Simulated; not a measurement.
# (BeO)11 cage of four- and six-membered rings (Be₁₁O₁₁): trial inputs and their diagnosis

3 inputs were typed for (BeO)11 cage of four- and six-membered rings (Be₁₁O₁₁). Each is run as it stands; the log then has to tell whether the result can be used.

Method: the settings change from run to run; program: unnamed code, Gaussian basis.

4 further runs of the same task are left out: 4 that didn't finish.

### Step 1. The relaxed structure

The geometry comes from an earlier relaxation with r2SCAN-D4/def2-SVP; it is a stationary point, not always the lowest conformer.

22 atoms, charge 0, spin multiplicity 1.

Atoms are counted from 1 here; the program's logs count them from 0.

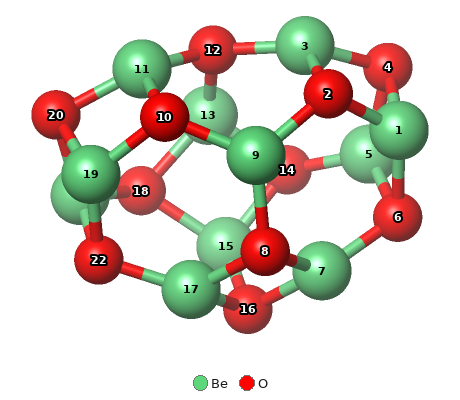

The geometry (beryllium green, oxygen red); atoms are numbered from 1 in the order of the file.

### Step 2. Input 1

in.yaml reads:

```yaml
crystal:
  periodic: [false, false, false]
  atoms:
    - {symbol: Be, position_ang: [0.713861, 0.782643, -2.510204]}
    - {symbol: O, position_ang: [0.870673, 1.798452, -1.332141]}
    - {symbol: Be, position_ang: [-0.748573, 1.629837, -1.328143]}
    - {symbol: O, position_ang: [-0.896717, 0.871383, -2.703656]}
    - {symbol: Be, position_ang: [-0.773095, -0.666420, -2.355086]}
    - {symbol: O, position_ang: [0.866197, -0.785284, -2.434030]}
    - {symbol: Be, position_ang: [1.425328, -1.209079, -1.065549]}
    - {symbol: O, position_ang: [2.074876, -0.210603, 0.000607]}
    - {symbol: Be, position_ang: [1.507333, 1.264115, 0.000595]}
    - {symbol: O, position_ang: [0.869861, 1.798161, 1.333058]}
    - {symbol: Be, position_ang: [-0.749382, 1.629543, 1.328040]}
    - {symbol: O, position_ang: [-1.504712, 1.252937, -0.000324]}
    - {symbol: Be, position_ang: [-1.904041, -0.283337, -0.000609]}
    - {symbol: O, position_ang: [-1.543260, -1.296742, -1.188449]}
    - {symbol: Be, position_ang: [-0.761678, -2.045897, -0.000451]}
    - {symbol: O, position_ang: [0.768482, -2.223517, -0.000013]}
    - {symbol: Be, position_ang: [1.424677, -1.209316, 1.066154]}
    - {symbol: O, position_ang: [-1.543983, -1.297000, 1.187227]}
    - {symbol: Be, position_ang: [0.712335, 0.782094, 2.510805]}
    - {symbol: O, position_ang: [-0.898361, 0.870794, 2.703297]}
    - {symbol: Be, position_ang: [-0.774528, -0.666936, 2.354475]}
    - {symbol: O, position_ang: [0.864717, -0.785815, 2.434385]}
basis:
  gaussian: {orbitals: cc-pVDZ, fitting: {mean_field: cc-pVTZ-jkfit}}
hamiltonian: {xc: {name: r2SCAN0}, dispersion: d4}
accuracy: high
scf: {omitted_lower_state_checks: [starts]}
```

On the command line:

```console
> dft run in.yaml --threads 4 --pin off --events-out ev --progress --plain --max-ram 9574MiB
```

What it wrote:

```text
Functional definition: r2SCAN0
  name "r2SCAN0"
  cite "Bursch, Neugebauer, Ehlert & Grimme, J. Chem. Phys. 156, 134105 (2022) doi:10.1063/5.0086040"
  cite "Furness, Kaplan, Ning, Perdew & Sun, J. Phys. Chem. Lett. 11, 8208 (2020) doi:10.1021/acs.jpclett.0c02405"
  cite "Furness, Kaplan, Ning, Perdew & Sun, J. Phys. Chem. Lett. 11, 9248 (2020) doi:10.1021/acs.jpclett.0c03077"
  parent r2scan
  parameter a = 0.25
  parameter k0 = 0.174
  parameter k1 = 0.065
  parameter a1 = 4.9479
  exchange = (1 - a)*r2scan_x(k0 = k0, k1 = k1, a1 = a1) + a*exact_x
  correlation = r2scan_c
these checks for a lower state are left out or cut short: starts
Error: <dir> the basis set cc-pVTZ-JKFIT has no functions for Be
```

Run time: 0.3 s. Hardware: 4 threads of Intel Xeon Platinum 8488C, shared host.

What is wrong: The program refused the input. The fitting set named has no entry for an element of this molecule. Cure: leave the fitting key out, or name a set that covers all elements and suits the basis.

### Step 3. Input 2

in.yaml reads:

```yaml
crystal:
  periodic: [false, false, false]
  atoms:
    - {symbol: Be, position_ang: [1.570494, 1.721815, -5.522450]}
    - {symbol: O, position_ang: [1.915480, 3.956594, -2.930709]}
    - {symbol: Be, position_ang: [-1.646861, 3.585640, -2.921914]}
    - {symbol: O, position_ang: [-1.972777, 1.917042, -5.948042]}
    - {symbol: Be, position_ang: [-1.700810, -1.466125, -5.181188]}
    - {symbol: O, position_ang: [1.905633, -1.727624, -5.354865]}
    - {symbol: Be, position_ang: [3.135721, -2.659973, -2.344208]}
    - {symbol: O, position_ang: [4.564727, -0.463327, 0.001335]}
    - {symbol: Be, position_ang: [3.316132, 2.781052, 0.001310]}
    - {symbol: O, position_ang: [1.913695, 3.955955, 2.932728]}
    - {symbol: Be, position_ang: [-1.648640, 3.584995, 2.921689]}
    - {symbol: O, position_ang: [-3.310366, 2.756462, -0.000712]}
    - {symbol: Be, position_ang: [-4.188890, -0.623341, -0.001340]}
    - {symbol: O, position_ang: [-3.395172, -2.852833, -2.614587]}
    - {symbol: Be, position_ang: [-1.675692, -4.500974, -0.000993]}
    - {symbol: O, position_ang: [1.690661, -4.891737, -0.000029]}
    - {symbol: Be, position_ang: [3.134290, -2.660495, 2.345540]}
    - {symbol: O, position_ang: [-3.396764, -2.853401, 2.611899]}
    - {symbol: Be, position_ang: [1.567136, 1.720606, 5.523772]}
    - {symbol: O, position_ang: [-1.976393, 1.915747, 5.947254]}
    - {symbol: Be, position_ang: [-1.703961, -1.467260, 5.179844]}
    - {symbol: O, position_ang: [1.902377, -1.728793, 5.355647]}
basis:
  gaussian: {orbitals: "6-31G*", fitting: {mean_field: def2-universal-jkfit}}
hamiltonian: {xc: {name: PBE0-DH}}
```

Launched as before.

What it wrote, shortened:

```text
Functional definition: PBE0-DH
  name "PBE0-DH"
  cite "Brémond & Adamo, J. Chem. Phys. 135, 024106 (2011) doi:10.1063/1.3604569"
  cite "Perdew, Burke & Ernzerhof, Phys. Rev. Lett. 77, 3865 (1996) doi:10.1103/PhysRevLett.77.3865"
[...]
1408 factors; integrals over basis functions are off by at most 4.4e-1 eV
[...]
mean field -26788.38333615 eV, -984.4549297849 hartree, gradient 2.2e-6 eV, S^2 0.000000; 6 other end points of the search recorded, 0 dependent functions left out; unrestricted orbitals would lower it
11 core orbitals not correlated: weight in the atoms' cores, before any rotation towards them, 1.000 or more for the frozen orbitals, at most 0.000 for the correlated occupied ones
reference -26788.38338374 eV, -984.4549315340 hartree; 55, 55 occupied and 264, 264 virtual orbitals, 1408 factors
second order -69.02327256 eV of doubles, -0.00000000 eV of singles
Total energy: -26797.01129281 eV, -984.7720013441 hartree
```

Wall time 90 s (4 threads of Intel Xeon Platinum 8488C, shared host); peak memory 1.5 GiB.

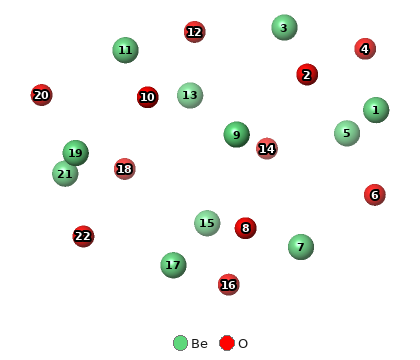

The geometry of this input.

Diagnosis: The run converged, but a converged run isn't a right one. The geometry is stretched to more than twice its size. The shortest distance is 3.37 Å (Be5–O14), against 1.53 Å in the relaxed molecule. Its energy is no property of the relaxed molecule. To mend it, use the relaxed coordinates.

### Step 4. Input 3

in.yaml reads:

```yaml
crystal:
  periodic: [true, true, true]
  atoms:
    - {symbol: Be, position_ang: [0.713861, 0.782643, -2.510204]}
    - {symbol: O, position_ang: [0.870673, 1.798452, -1.332141]}
    - {symbol: Be, position_ang: [-0.748573, 1.629837, -1.328143]}
    - {symbol: O, position_ang: [-0.896717, 0.871383, -2.703656]}
    - {symbol: Be, position_ang: [-0.773095, -0.666420, -2.355086]}
    - {symbol: O, position_ang: [0.866197, -0.785284, -2.434030]}
    - {symbol: Be, position_ang: [1.425328, -1.209079, -1.065549]}
    - {symbol: O, position_ang: [2.074876, -0.210603, 0.000607]}
    - {symbol: Be, position_ang: [1.507333, 1.264115, 0.000595]}
    - {symbol: O, position_ang: [0.869861, 1.798161, 1.333058]}
    - {symbol: Be, position_ang: [-0.749382, 1.629543, 1.328040]}
    - {symbol: O, position_ang: [-1.504712, 1.252937, -0.000324]}
    - {symbol: Be, position_ang: [-1.904041, -0.283337, -0.000609]}
    - {symbol: O, position_ang: [-1.543260, -1.296742, -1.188449]}
    - {symbol: Be, position_ang: [-0.761678, -2.045897, -0.000451]}
    - {symbol: O, position_ang: [0.768482, -2.223517, -0.000013]}
    - {symbol: Be, position_ang: [1.424677, -1.209316, 1.066154]}
    - {symbol: O, position_ang: [-1.543983, -1.297000, 1.187227]}
    - {symbol: Be, position_ang: [0.712335, 0.782094, 2.510805]}
    - {symbol: O, position_ang: [-0.898361, 0.870794, 2.703297]}
    - {symbol: Be, position_ang: [-0.774528, -0.666936, 2.354475]}
    - {symbol: O, position_ang: [0.864717, -0.785815, 2.434385]}
basis:
  gaussian: {orbitals: "6-31++G**", fitting: {mean_field: def2-universal-jkfit}}
total_charge: 1
magnetization: {spin_polarized: true, initial_magnetization: 1}
hamiltonian: {xc: {name: revPBE0}}
scf: {omitted_lower_state_checks: [starts]}
output: {forces: true}
```

Launched as before.

What it wrote:

```text
Error: YAML parse error: error: line 2 column 3: crystal: missing field `lattice` (a structure is typed as `lattice` and `atoms`, a molecule's as `atoms` in Å alone, or read from a run's directory, `checkpoint`)
 --> <input>:2:3
  |
1 | crystal:
2 |   periodic: [true, true, true]
  |   ^ crystal: missing field `lattice` (a structure is typed as `lattice` and `atoms`, a molecule's as `atoms` in Å alone, or read from a run's directory, `checkpoint`)
3 |   atoms:
4 |     - {symbol: Be, position_ang: [0.713861, 0.782643, -2.510204]}
  |
```

It took 0.05 s on 4 threads of Intel Xeon Platinum 8488C, shared host.

What is wrong: Refused before any calculation. The molecule is marked periodic without a cell. It also asks for charge 1 and multiplicity 2, another species or state than the molecule above. Cure: set periodic to false, or give a lattice, and set charge and spin to those of the species named.

### Step 5. How the tries ended

```
input              level      ended                                                               cause    time
    1    r2SCAN0/cc-pVDZ    refused  the fitting set named has no entry for an element of this molecule   0.3 s
    2     PBE0-DH/6-31G*  converged               the geometry is stretched to more than twice its size    90 s
    3  revPBE0/6-31++G**    refused                      the molecule is marked periodic without a cell  0.05 s
```

In words: 2 refused, 1 converged. A refusal costs next to no computing time. The dangerous case is the input that converges on a wrong geometry, charge, spin, basis or grid: often only a look at the input shows it.
